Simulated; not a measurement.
# Heat capacity of BAs from its phonons

BAs, cubic, space group F4̄3m (No. 216), a = 4.784 Å. The phonons behind the curve were computed with r²SCAN from displaced atoms in supercells that cover a 6 × 6 × 6 mesh of wavevectors (a plane-wave cutoff of 500 eV and 6 × 6 × 6 k-points for the unit cell), at the computed lattice constants.

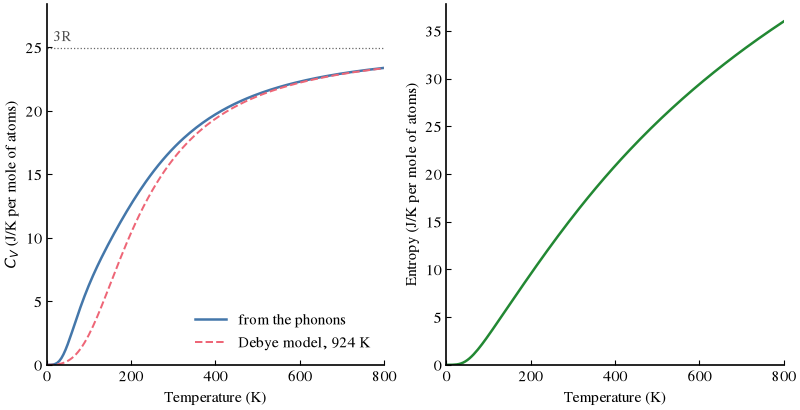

At 300 K the heat capacity is 17.0 J/K per mole of atoms, 68 % of the classical 3R = 24.9. Half of 3R is reached at 197 K and 90 % at 620 K. The highest phonon frequency is 737 cm⁻¹, which corresponds to 1060 K: far below that temperature the stiffest modes are hardly excited. The dashed line is a Debye model with 924 K, taken from the second moment of the spectrum. It departs most near 110 K, where it is 4.0 J/K lower than the sum over the computed modes. The vibrational entropy at 300 K is 15.5 J/K per mole of atoms. All of this is harmonic, at constant volume.

Measured cost: 2.2 min on 1 × NVIDIA GB200 with 18 threads of Arm Neoverse V2, shared host (finite-displacement phonons and thermal conductivity, r2SCAN, BAs, 2 atoms in the unit cell, k-mesh 6×6×6, cutoff 500 eV, q-mesh 6×6×6, third-order supercell 3×3×3, dense mesh 23×23×23).
